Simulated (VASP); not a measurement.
# ZnCu2SnS4: what the fields show

Input

```
from ase.calculators.vasp import Vasp
from ase.dft.bandgap import bandgap
from ase.io import read

atoms = read('ZnCu2SnS4.cif')
calc = Vasp(
    directory='calc',
    xc='pbesol',
    pp='PBE',
    setups={'base': 'minimal', 'Sn': '_d_GW', 'Zn': '_GW', 'Cu': '_GW', 'S': '_GW'},
    prec='Accurate',
    encut=550,
    ediff=1e-06,
    ismear=0,
    sigma=0.1,
    lreal=False,
    lasph=True,
    nelm=80,
    algo='Normal',
    isif=2,
    lwave=False,
    lcharg=True,
    lelf=True,
    lvhar=True,
    kpts=[7, 7, 7],
    gamma=True,
)
atoms.calc = calc

print('energy (eV):', atoms.get_potential_energy())
print('free energy (eV):', atoms.get_potential_energy(force_consistent=True))
print('forces (eV/A):')
print(atoms.get_forces())
print('stress (eV/A^3, Voigt):', atoms.get_stress())
print('Fermi level (eV):', calc.get_fermi_level())
gap, top, bottom = bandgap(calc)
print('band gap (eV):', gap, 'from (spin, k, band)', top, 'to', bottom)
```

Command:

```sh
python run.py
```

Below, planes, directions and counts refer to the conventional cell (a = 5.40 Å, b = 5.40 Å, c = 10.79 Å, α = 90.00°, β = 90.00°, γ = 90.00°).

Space group I-42m; a structure from a database of computed crystals, not necessarily the ambient phase.

Computed with VASP 6.6.1, VASP Kohn-Sham DFT of a periodic cell, PBEsol, VASP PAW PBE potentials, gw, light.

Core electrons are frozen (PAW), and the valence fields are smoothed inside the atomic spheres.

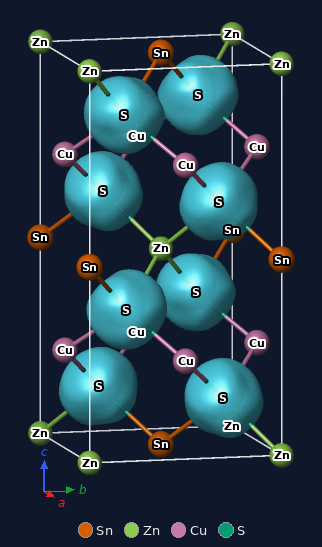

Figure 1. Isosurface of the electron localisation function at 0.75 (cyan), seen slightly off an axis. Core shells and regions of very low density are left out. Sticks mark near contacts.

Question: What do the ELF domains correspond to?

Answer: The ELF exceeds this value in eight regions wrapped around S (the valence shell of each), counted in one cell of 16 atoms. Regions shared between cells count once. Along the contacts the grid gives the following. Cu–S (2.29 Å): the ELF peaks at about 0.90 in the valence shell of S, 0.7 Å from its nucleus, and is about 0.50 at the midpoint. Zn–S (2.34 Å): the ELF peaks at about 0.90 in the valence shell of S, 0.8 Å from its nucleus, and is about 0.55 at the midpoint.

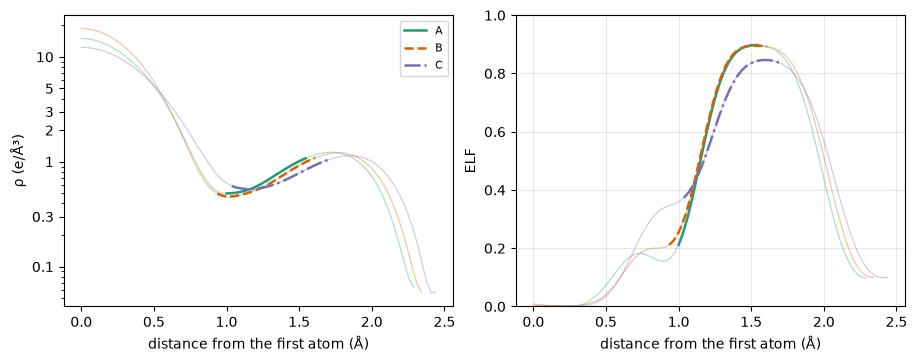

Figure 2. Valence electron density and ELF along straight lines between neighbouring atoms. Thin, pale parts lie inside the atomic spheres.

Question: Which curve belongs to which contact (Cu–S, Sn–S and Zn–S)? The first atom named is at distance zero.

Answer: Curve A: Cu–S (2.29 Å): ρ is about 0.54 e/Å³ halfway; the ELF peaks at about 0.90 in the valence shell of S, 0.7 Å from its nucleus, and is about 0.50 at the midpoint. Curve B: Zn–S (2.34 Å): the density is about 0.52 e/Å³ at the midpoint; the ELF peaks at about 0.90 in the valence shell of S, 0.8 Å from its nucleus, and is about 0.55 at the midpoint. Curve C: Sn–S (2.44 Å): ρ at the midpoint is about 0.56 e/Å³; the ELF peaks at about 0.85 in the valence shell of S, 0.9 Å from its nucleus, and is about 0.55 at the midpoint.

Time and hardware: the PBEsol single point behind this (8 atoms in its input) took 9.5 min (wall time) on one MPI rank of Intel Xeon Platinum 8559C (Emerald Rapids). The host was shared with other jobs.
